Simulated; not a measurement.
# Phonon dispersion of cubic BN

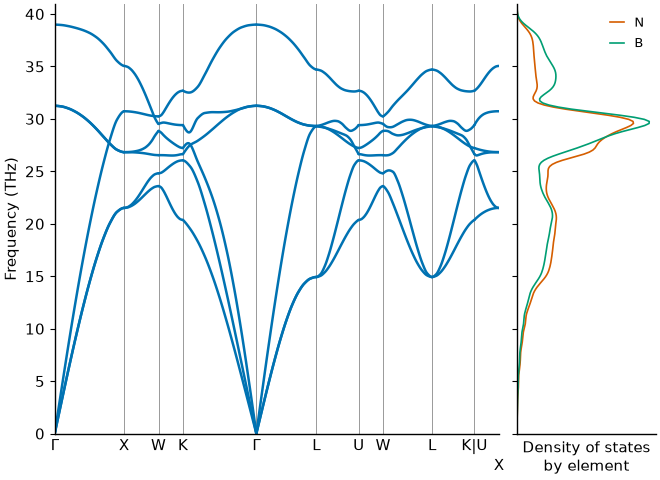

BN in the cubic space group F4̄3m, a = 3.609 Å. Frequencies computed with r²SCAN from the forces in 4 × 4 × 4 supercells with displaced atoms (a plane-wave cutoff of 500 eV and 12 × 12 × 12 k-points for the unit cell), at the computed lattice constants. The density of states beside it is slightly smoothed.

The primitive cell holds two atoms, which makes six branches: three acoustic ones and three optical ones. The top of the dispersion is 38.99 THz, reached at Γ. Half of the modes lie below 27.58 THz, and the density of states is highest near 29.56 THz. With these modes the heat capacity at 300 K is 32 % of the Dulong–Petit value. The zero-point energy comes to 159 meV per atom. The LO–TO splitting is included. It puts the highest mode at Γ, approached from X, at 38.99 THz; without it all modes there would lie at 31.25 THz or below.

| point | frequencies (THz) |
| --- | --- |
| Γ | 0.00 (3×), 31.25 (2×), 38.99 |
| X | 21.51 (2×), 26.83 (2×), 30.73, 35.05 |
| W | 23.59, 24.81, 26.54, 28.85, 29.52, 30.24 |
| K | 20.37, 26.05, 26.64, 27.22, 29.41, 32.69 |
| L | 14.93 (2×), 29.30, 29.32 (2×), 34.70 |
| U | 20.37, 26.05, 26.64, 27.22, 29.41, 32.69 |

Measured cost: 6.5 min on 1 × NVIDIA GB200 (shared by up to 2 runs) with 18 threads of Arm Neoverse V2, shared host (finite-displacement phonons and thermal conductivity, r2SCAN, BN, 2 atoms in the unit cell, k-mesh 12×12×12, cutoff 500 eV, supercell 4×4×4, third-order supercell 4×4×4, dense mesh 29×29×29).
